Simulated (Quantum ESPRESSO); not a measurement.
# Monolayer ZrS3: surface electronic structure, part 3 of 6

Aim: the bands that angle-resolved photoemission would see on monolayer ZrS3, and the vacuum level.

Quantum ESPRESSO 7.5; DFT, PBEsol, plane waves, ultrasoft GBRV pseudopotentials, scalar-relativistic.

So far, gap on the k-mesh (eV): step 2 (the crystal that the slab is cut from) 1.05.

## (4) Self-consistent run

The self-consistent run comes first.

The input, scf.in:

```
&control
  calculation = 'scf'
  prefix = 'pes'
  outdir = './tmp'
  pseudo_dir = './pp'
  tprnfor = .true.
/
&system
  ibrav = 0
  nat = 8
  ntyp = 2
  ecutwfc = 40.0
  ecutrho = 200.0
  occupations = 'smearing'
  nbnd = 38
  smearing = 'fd'
  degauss = 0.00147
/
&electrons
  conv_thr = 8e-09
  mixing_beta = 0.3
  electron_maxstep = 120
  mixing_mode = 'local-TF'
/
ATOMIC_SPECIES
S 32.0600 s_pbesol_v1.4.uspp.F.UPF
Zr 91.2240 zr_pbesol_v1.uspp.F.UPF
CELL_PARAMETERS angstrom
 5.028247790 0.000000000 0.000000000
 0.000000000 3.573602670 0.000000000
 0.000000000 0.000000000 20.912011090
ATOMIC_POSITIONS crystal
S 0.928633100 0.250000000 0.639720190
S 0.342306940 0.250000000 0.639639850
Zr 0.135306310 0.750000000 0.565525210
S 0.635285890 0.750000000 0.523601050
S 0.135259400 0.250000000 0.476398720
Zr 0.635238980 0.250000000 0.434475060
S 0.428248470 0.750000000 0.360359250
S 0.841909760 0.750000000 0.360280670
K_POINTS automatic
6 8 1 0 0 0
```

Command:

```
$ OMP_NUM_THREADS=1 mpirun -n 8 pw.x -nk 4 -in scf.in > scf.out
```

The program printed:

```text
[banner, memory and clock lines left out]
Program PWSCF v.7.5 starts

          URL

     Message from routine setup:
     using ibrav=0 with symmetry is DISCOURAGED, use correct ibrav instead

     bravais-lattice index     =            0
     lattice parameter (alat)  =       9.5020  a.u.
     unit-cell volume          =    2535.8020 (a.u.)^3
     number of atoms/cell      =            8
     number of atomic types    =            2
     number of electrons       =        60.00
     number of Kohn-Sham states=           38
     kinetic-energy cutoff     =      40.0000  Ry
     charge density cutoff     =     200.0000  Ry
     scf convergence threshold =      8.0E-09
     mixing beta               =       0.3000
     number of iterations used =            8  local-TF  mixing
     Exchange-correlation= SLA  PW   PSX  PSC
                           (   1   4  10   8   0   0   0)

     celldm(1)=   9.502011  celldm(2)=   0.000000  celldm(3)=   0.000000
     celldm(4)=   0.000000  celldm(5)=   0.000000  celldm(6)=   0.000000

     crystal axes: (cart. coord. in units of alat)
               a(1) = (   1.000000   0.000000   0.000000 )
               a(2) = (   0.000000   0.710705   0.000000 )
               a(3) = (   0.000000   0.000000   4.158906 )

     reciprocal axes: (cart. coord. in units 2 pi/alat)
               b(1) = (  1.000000  0.000000  0.000000 )
               b(2) = (  0.000000  1.407053  0.000000 )
               b(3) = (  0.000000  0.000000  0.240448 )

     PseudoPot. # 1 for S  read from file:
     ./pp/s_pbesol_v1.4.uspp.F.UPF
     Pseudo is Ultrasoft + core correction, Zval =  6.0
     Generated by new atomic code, or converted to UPF format
     Using radial grid of  907 points,  6 beta functions with:
                l(1) =   0
                l(2) =   0
                l(3) =   1
                l(4) =   1
                l(5) =   2
                l(6) =   2
     Q(r) pseudized with  8 coefficients,  rinner =    1.300   1.300   1.300
                                                       1.300   1.300

     PseudoPot. # 2 for Zr read from file:
     ./pp/zr_pbesol_v1.uspp.F.UPF
     Pseudo is Ultrasoft + core correction, Zval = 12.0
     Generated by new atomic code, or converted to UPF format
     Using radial grid of  887 points,  6 beta functions with:
                l(1) =   0
                l(2) =   0
                l(3) =   1
                l(4) =   1
                l(5) =   2
                l(6) =   2
     Q(r) pseudized with  6 coefficients,  rinner =    1.200   1.200   1.200
                                                       1.200   1.200

     atomic species   valence    mass     pseudopotential
     S                 6.00    32.06000     S ( 1.00)
     Zr               12.00    91.22400     Zr( 1.00)

      2 Sym. Ops. (no inversion) found ( 1 have fractional translation)

   Cartesian axes

     site n.     atom                  positions (alat units)
         1        S      tau(   1) = (   0.9286331   0.1776763   2.6605363  )
         2        S      tau(   2) = (   0.3423069   0.1776763   2.6602022  )
         3        Zr     tau(   3) = (   0.1353063   0.5330290   2.3519663  )
         4        S      tau(   4) = (   0.6352859   0.5330290   2.1776077  )
         5        S      tau(   5) = (   0.1352594   0.1776763   1.9812976  )
         6        Zr     tau(   6) = (   0.6352390   0.1776763   1.8069410  )
         7        S      tau(   7) = (   0.4282485   0.5330290   1.4987003  )
         8        S      tau(   8) = (   0.8419098   0.5330290   1.4983735  )

     number of k points=    20  Fermi-Dirac smearing, width (Ry)=  0.0015
                       cart. coord. in units 2pi/alat
        k(    1) = (   0.0000000   0.0000000   0.0000000), wk =   0.0416667
        k(    2) = (   0.0000000   0.1758816   0.0000000), wk =   0.0833333
        k(    3) = (   0.0000000   0.3517632   0.0000000), wk =   0.0833333
        k(    4) = (   0.0000000   0.5276448   0.0000000), wk =   0.0833333
        k(    5) = (   0.0000000  -0.7035264   0.0000000), wk =   0.0416667
        k(    6) = (   0.1666667   0.0000000   0.0000000), wk =   0.0833333
        k(    7) = (   0.1666667   0.1758816   0.0000000), wk =   0.1666667
        k(    8) = (   0.1666667   0.3517632   0.0000000), wk =   0.1666667
        k(    9) = (   0.1666667   0.5276448   0.0000000), wk =   0.1666667
        k(   10) = (   0.1666667  -0.7035264   0.0000000), wk =   0.0833333
        k(   11) = (   0.3333333   0.0000000   0.0000000), wk =   0.0833333
        k(   12) = (   0.3333333   0.1758816   0.0000000), wk =   0.1666667
        k(   13) = (   0.3333333   0.3517632   0.0000000), wk =   0.1666667
        k(   14) = (   0.3333333   0.5276448   0.0000000), wk =   0.1666667
        k(   15) = (   0.3333333  -0.7035264   0.0000000), wk =   0.0833333
        k(   16) = (  -0.5000000   0.0000000   0.0000000), wk =   0.0416667
        k(   17) = (  -0.5000000   0.1758816   0.0000000), wk =   0.0833333
        k(   18) = (  -0.5000000   0.3517632   0.0000000), wk =   0.0833333
        k(   19) = (  -0.5000000   0.5276448   0.0000000), wk =   0.0833333
        k(   20) = (  -0.5000000  -0.7035264   0.0000000), wk =   0.0416667

     Dense  grid:   121153 G-vectors     FFT dimensions: (  45,  32, 180)

     Smooth grid:    86751 G-vectors     FFT dimensions: (  40,  30, 160)

     Initial potential from superposition of free atoms

     starting charge      59.9958, renormalised to      60.0000

     negative rho (up, down):  1.233E-01 0.000E+00
     Starting wfcs are   50 randomized atomic wfcs

     per-process dynamical memory:    63.5 Mb

     Self-consistent Calculation

     iteration #  1     ecut=    40.00 Ry     beta= 0.30
     Davidson diagonalization with overlap
     ethr =  1.00E-02,  avg # of iterations =  2.5

     Threshold (ethr) on eigenvalues was too large:
     Diagonalizing with lowered threshold

     Davidson diagonalization with overlap
     ethr =  5.02E-04,  avg # of iterations =  2.0

     negative rho (up, down):  1.231E-01 0.000E+00

     total energy              =    -343.13586512 Ry
     estimated scf accuracy    <       0.33045332 Ry

     iteration #  2     ecut=    40.00 Ry     beta= 0.30
     Davidson diagonalization with overlap
     ethr =  5.51E-04,  avg # of iterations =  1.0

     negative rho (up, down):  1.247E-01 0.000E+00

     total energy              =    -343.04967311 Ry
     estimated scf accuracy    <       0.23871492 Ry

     iteration #  3     ecut=    40.00 Ry     beta= 0.30
     Davidson diagonalization with overlap
[...]
negative rho (up, down):  1.271E-01 0.000E+00

     total energy              =    -343.08173473 Ry
     estimated scf accuracy    <       0.00022218 Ry

     iteration # 14     ecut=    40.00 Ry     beta= 0.30
     Davidson diagonalization with overlap
     ethr =  3.70E-07,  avg # of iterations =  2.0

     negative rho (up, down):  1.273E-01 0.000E+00

     total energy              =    -343.08177331 Ry
     estimated scf accuracy    <       0.00000984 Ry

     iteration # 15     ecut=    40.00 Ry     beta= 0.30
     Davidson diagonalization with overlap
     ethr =  1.64E-08,  avg # of iterations =  3.3

     negative rho (up, down):  1.273E-01 0.000E+00

     total energy              =    -343.08177588 Ry
     estimated scf accuracy    <       0.00000145 Ry

     iteration # 16     ecut=    40.00 Ry     beta= 0.30
     Davidson diagonalization with overlap
     ethr =  2.42E-09,  avg # of iterations =  3.9

     negative rho (up, down):  1.273E-01 0.000E+00

     total energy              =    -343.08177617 Ry
     estimated scf accuracy    <       0.00000096 Ry

     iteration # 17     ecut=    40.00 Ry     beta= 0.30
     Davidson diagonalization with overlap
     ethr =  1.60E-09,  avg # of iterations =  2.2

     negative rho (up, down):  1.273E-01 0.000E+00

     total energy              =    -343.08177631 Ry
     estimated scf accuracy    <       0.00000011 Ry

     iteration # 18     ecut=    40.00 Ry     beta= 0.30
     Davidson diagonalization with overlap
     ethr =  1.79E-10,  avg # of iterations =  3.9

     negative rho (up, down):  1.273E-01 0.000E+00

     total energy              =    -343.08177634 Ry
     estimated scf accuracy    <       0.00000002 Ry

     iteration # 19     ecut=    40.00 Ry     beta= 0.30
     Davidson diagonalization with overlap
     ethr =  2.83E-11,  avg # of iterations =  4.0

     negative rho (up, down):  1.273E-01 0.000E+00

     End of self-consistent calculation

          k = 0.0000 0.0000 0.0000 ( 10865 PWs)   bands (ev):

   -48.3697 -48.3653 -26.6281 -26.5707 -26.4451 -26.4312 -26.3874 -26.3501
   -14.9553 -14.8322 -12.5359 -11.3804  -9.9805  -9.9762  -5.9314  -5.6626
    -5.0720  -4.5195  -4.0269  -3.4550  -3.3980  -2.4613  -1.9792  -1.2131
    -0.5910  -0.4777  -0.3910  -0.3413  -0.1194  -0.0557   0.9587   1.5481
     3.5244   3.5844   3.9131   4.1412   4.2757   4.2925

          k = 0.0000 0.1759 0.0000 ( 10859 PWs)   bands (ev):

   -48.3674 -48.3633 -26.6167 -26.5676 -26.4824 -26.4740 -26.3816 -26.3471
   -14.8808 -14.7870 -12.5003 -11.3720  -9.9502  -9.9453  -5.8341  -5.7139
    -4.8940  -4.4279  -4.0609  -3.6508  -3.4207  -2.5442  -2.4344  -1.0999
    -0.9549  -0.7151  -0.6768  -0.5322  -0.3678  -0.3173   1.4171   2.0335
     3.4805   3.7491   3.9696   3.9813   3.9881   4.3383

          k = 0.0000 0.3518 0.0000 ( 10836 PWs)   bands (ev):

   -48.3616 -48.3585 -26.6004 -26.5882 -26.5757 -26.5313 -26.3671 -26.3406
   -14.7144 -14.6821 -12.3658 -11.3791  -9.8756  -9.8700  -5.7668  -5.5980
    -4.4730  -4.2070  -4.1703  -4.1504  -3.5759  -2.9002  -2.8449  -1.5751
    -1.4632  -1.1876  -1.1262  -1.0460  -0.6244  -0.5901   2.2584   2.6552
     3.6561   3.7319   3.7444   3.9137   4.4349   4.5769

          k = 0.0000 0.5276 0.0000 ( 10832 PWs)   bands (ev):

   -48.3556 -48.3539 -26.6856 -26.6763 -26.5553 -26.5281 -26.3504 -26.3361
   -14.5808 -14.5760 -12.0952 -11.4855  -9.7981  -9.7941  -5.6596  -5.3910
    -4.7984  -4.4897  -4.0778  -3.8511  -3.6768  -3.1561  -2.9549  -2.1872
    -1.7626  -1.6104  -1.5718  -1.5603  -0.8275  -0.7085   3.0769   3.1176
     3.5128   3.9046   3.9426   4.0371   4.8259   4.9586

          k = 0.0000-0.7035 0.0000 ( 10854 PWs)   bands (ev):

[...]
3.6772   3.6772   4.1151   4.1152   5.1164   5.1164

          k = 0.1667 0.0000 0.0000 ( 10837 PWs)   bands (ev):

[...]
3.0195   3.4756   3.6494   3.9234   4.1158   4.2579

          k = 0.1667 0.1759 0.0000 ( 10826 PWs)   bands (ev):

[...]
3.2198   3.5249   3.6484   3.6919   3.9751   4.2603

          k = 0.1667 0.3518 0.0000 ( 10832 PWs)   bands (ev):

[...]
3.2734   3.3510   3.8106   3.9227   4.1057   4.2639

          k = 0.1667 0.5276 0.0000 ( 10865 PWs)   bands (ev):

[...]
3.3332   3.4538   3.8400   3.8451   4.4905   4.7834

          k = 0.1667-0.7035 0.0000 ( 10852 PWs)   bands (ev):

[...]
3.6571   3.6571   3.8470   3.8472   4.7604   4.7604

          k = 0.3333 0.0000 0.0000 ( 10821 PWs)   bands (ev):

[...]
2.0347   2.4075   2.8726   3.3482   3.8607   3.9446

          k = 0.3333 0.1759 0.0000 ( 10826 PWs)   bands (ev):

[...]
2.1854   2.4261   3.0405   3.5443   3.7521   3.7787

          k = 0.3333 0.3518 0.0000 ( 10847 PWs)   bands (ev):

[...]
2.6392   2.6989   3.0742   3.6324   3.8541   4.0491

          k = 0.3333 0.5276 0.0000 ( 10830 PWs)   bands (ev):

[...]
2.9818   3.2863   3.3878   3.4141   4.0137   4.5928

          k = 0.3333-0.7035 0.0000 ( 10824 PWs)   bands (ev):

[...]
3.0979   3.0980   3.6726   3.6726   4.3735   4.3736

          k =-0.5000 0.0000 0.0000 ( 10772 PWs)   bands (ev):

[...]
1.6020   1.6029   2.9390   2.9401   3.9086   3.9094

          k =-0.5000 0.1759 0.0000 ( 10810 PWs)   bands (ev):

[...]
1.9554   1.9571   3.1925   3.1931   3.7332   3.7340

          k =-0.5000 0.3518 0.0000 ( 10816 PWs)   bands (ev):

[...]
2.6656   2.6678   3.3113   3.3114   4.0106   4.0113

          k =-0.5000 0.5276 0.0000 ( 10840 PWs)   bands (ev):

   -48.3546 -48.3546 -26.6791 -26.6791 -26.5442 -26.5441 -26.3535 -26.3534
   -14.3578 -14.3574 -11.6293 -11.6292 -10.7881 -10.7878  -4.8824  -4.8818
    -3.9383  -3.9380  -3.3798  -3.3781  -3.0761  -3.0759  -2.8487  -2.8485
    -1.9876  -1.9850  -1.4418  -1.4417  -1.0061  -1.0058   1.5458   1.5463
     3.1864   3.1873   3.4348   3.4352   4.3252   4.3255

          k =-0.5000-0.7035 0.0000 ( 10848 PWs)   bands (ev):

   -48.3524 -48.3524 -26.7182 -26.7182 -26.5343 -26.5343 -26.3499 -26.3498
   -14.3219 -14.3215 -11.5303 -11.5302 -10.7768 -10.7766  -5.1387  -5.1386
    -3.8811  -3.8810  -3.4113  -3.4112  -3.1488  -3.1486  -2.7473  -2.7471
    -2.0597  -2.0597  -1.6014  -1.6013  -1.0530  -1.0529   1.5704   1.5708
     3.2790   3.2790   3.6704   3.6704   4.2620   4.2621

     the Fermi energy is     0.4751 ev

!    total energy              =    -343.08177637 Ry
     estimated scf accuracy    <          4.6E-09 Ry
     smearing contrib. (-TS)   =      -0.00000000 Ry
     internal energy E=F+TS    =    -343.08177637 Ry

     The total energy is F=E-TS. E is the sum of the following terms:
     one-electron contribution =   -2010.65701295 Ry
     hartree contribution      =    1012.80941472 Ry
     xc contribution           =     -85.75253495 Ry
     ewald contribution        =     740.51835681 Ry

     convergence has been achieved in  19 iterations

     negative rho (up, down):  1.273E-01 0.000E+00

     Forces acting on atoms (cartesian axes, Ry/au):

     atom    1 type  1   force =    -0.00134292    0.00000000    0.00322349
     atom    2 type  1   force =     0.00133077    0.00000000    0.00325542
     atom    3 type  2   force =    -0.00002235    0.00000000    0.00222930
     atom    4 type  1   force =     0.00000472    0.00000000    0.00066984
     atom    5 type  1   force =    -0.00000650    0.00000000   -0.00066996
     atom    6 type  2   force =     0.00002472    0.00000000   -0.00222860
     atom    7 type  1   force =    -0.00134163    0.00000000   -0.00325587
     atom    8 type  1   force =     0.00135318    0.00000000   -0.00322363

     Total force =     0.007747     Total SCF correction =     0.000107

     XML data file, charge density, pseudopotentials, collected wavefunctions

                                        0.00s GPU  (     372 calls)
```

The job ended after 46 s (8 MPI ranks of Arm Neoverse V2, shared host).

Numbers from this step:

```yaml
free_energy: -4667.8654 eV
fermi_energy: 0.4751 eV
gap_on_the_k_mesh: 0.9180 eV
```

## (5) Planar potential and vacuum level

pp.x writes the bare plus Hartree potential and average.x takes its planar mean, whose flat part in the vacuum is the vacuum level.

The input, pp.in:

```
&inputpp
  prefix = 'pes'
  outdir = './tmp'
  filplot = 'v.dat'
  plot_num = 11
/
```

The input, average.in:

```
1
v.dat
1.0
400
3
3.779
```

Command:

```
$ OMP_NUM_THREADS=1 pp.x -in pp.in > pp.out
$ OMP_NUM_THREADS=1 average.x < average.in > average.out
```

The program printed:

```text
[banner, memory and clock lines left out]
Program POST-PROC v.7.5 starts

          URL

     ./tmp/pes.save/

     IMPORTANT: XC functional enforced from input :
     Exchange-correlation= PBESOL
                           (   1   4  10   8   0   0   0)
     Any further DFT definition will be discarded
     Please, verify this is what you really want

     G-vector sticks info

     negative rho (up, down):  1.273E-01 0.000E+00

     Calling punch_plot, plot_num =  11
     Writing data to file  v.dat
     Message from routine chdens:
     namelist plot not found or invalid, exiting
```

Wall time 2.3 s (1 MPI rank).

Numbers from this step:

- ionisation potential, upper face: 5.877 eV
- upper vacuum level less the lowest empty level (Kohn–Sham affinity): 4.959 eV
- ionisation potential, lower face: 5.877 eV

The planar mean, electrostatic potential oscillates, so the rows of the table below give means over windows of 2 Å about each position, cut where the curve ends. Its maxima inside the range that stand out by 2 % of the span (Å: eV): 8.3: -3.02, 10.5: -5.50, 12.6: -3.02. Its minima: 7.6: -13.0, 9.1: -12.1, 11.8: -12.1, 13.3: -13.0.

From the valence-band maximum. Table of planar mean, electrostatic potential by z; means over each step:

| z (Å) | planar mean, electrostatic potential (eV) |
| --- | --- |
| 0 | 5.88 |
| 2 | 5.88 |
| 4 | 5.87 |
| 6 | 4.45 |
| 8 | -7.93 |
| 10 | -8.36 |
| 12 | -8.12 |
| 14 | -2.79 |
| 16 | 5.83 |
| 18 | 5.88 |
| 20 | 5.88 |

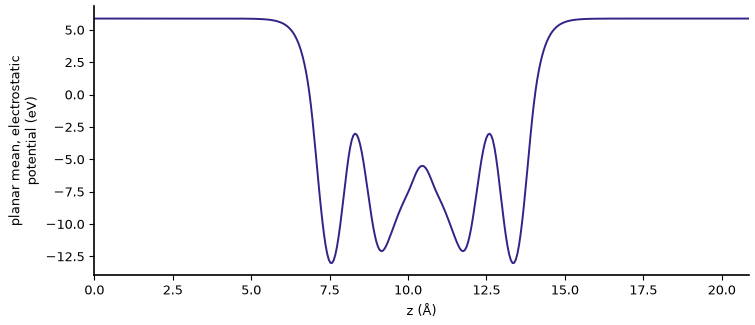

Planar mean, electrostatic potential, plotted against z.

(Part 3 of 6 ends here.)

[Logs are printed without paths, hosts, clocks, repeated set-up lines and the standing remarks that a program may print on its own settings, such as how far it seeks lower states.]

[Hosts, paths, dates, database ids (printed as entryN), source tags and the programs' standing remarks are cut or masked in the printed files.]

[Maps of the electrostatic potential energy from the unnamed code leave out the sawtooth potential of an applied field or a dipole correction, so their vacuum need not be flat; work functions include it.]
